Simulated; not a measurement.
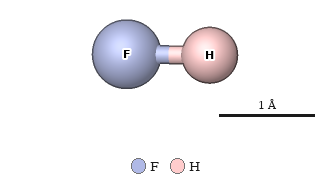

**Figure 1.** The structure (ball-and-stick view, seen at a tilt).

## HF: single-point calculation

HF, computed with RKS CAM-B3LYP-D4/def2-TZVPP.

The geometry comes from this level: PBE0-D4/def2-TZVP.

## Input
```yaml
crystal:
  periodic: [false, false, false]
  atoms:
    - {symbol: F, position_ang: [1.020972, -2.363592, -0.888576]}
    - {symbol: H, position_ang: [0.867691, -1.634826, -1.428788]}
basis:
  gaussian: {orbitals: def2-TZVPP}
hamiltonian: {xc: {name: CAM-B3LYP}, dispersion: d4}
```

Hardware: 8 threads of AMD EPYC, 31 GiB of memory available, shared host.

Launch command:
```bash
dft run in.yaml --threads 8 --pin off --events-out ev --progress --plain --max-ram 19148MiB
```

## What the program printed
```
Functional definition: CAM-B3LYP
  name "CAM-B3LYP"
  cite "Yanai, Tew & Handy, Chem. Phys. Lett. 393, 51 (2004) doi:10.1016/j.cplett.2004.06.011"
  cite "Iikura, Tsuneda, Yanai & Hirao, J. Chem. Phys. 115, 3540 (2001) doi:10.1063/1.1383587"
  cite "Becke, Phys. Rev. A 38, 3098 (1988) doi:10.1103/PhysRevA.38.3098"
  cite "Lee, Yang & Parr, Phys. Rev. B 37, 785 (1988) doi:10.1103/PhysRevB.37.785"
  cite "Vosko, Wilk & Nusair, Can. J. Phys. 58, 1200 (1980) doi:10.1139/p80-159"
  parameter alpha = 0.19
  parameter beta = 0.46
  parameter omega = 0.33/bohr
  parameter ac = 0.81
  # Exact exchange under (alpha + beta erf(omega r))/r, Becke's under what is left of 1/r.
  exchange = (1 - alpha - beta)*b88_x + beta*b88_x_sr(omega) + alpha*exact_x + beta*exact_x_lr(omega)
  correlation = (1 - ac)*vwn5_c + ac*lyp_c
215 factors; their error is unknown
48 factors; integrals over basis functions are off by at most 4.9e-5 eV
mean field evaluation 1: about -2732.4451 eV, gradient 3.2e1 eV
mean field evaluation 2: about -2731.7993 eV, gradient 4.1e1 eV
mean field evaluation 4: about -2733.8486 eV, gradient 1.9e-1 eV
mean field evaluation 8: about -2733.8590 eV, gradient 8.8e-4 eV
mean field -2733.85902542 eV, -100.4674661080 hartree, gradient 6.2e-5 eV, S^2 0.000000; 0 other end points of the search recorded, 0 dependent functions left out
reference -2733.85906955 eV, -100.4674677298 hartree; 5, 5 occupied and 40, 40 virtual orbitals, 215 factors
Total energy: -2733.86050986 eV, -100.4675206603 hartree
```

## Key numbers

| quantity | value |
| --- | --- |
| outcome | converged |
| total energy | −2733.8605 eV |
| mean-field energy | −2733.8591 eV |
| dispersion energy | −0.0014 eV |
| SCF solution under orbital rotations | stable |
| peak memory | 0.57 GiB |

The CAM-B3LYP-D4/def2-TZVPP run behind this (2 atoms in its input) needed 0.1 s of wall time on 8 threads of AMD EPYC 9R45. The machine was shared, so the time is rough. The program was a development build.
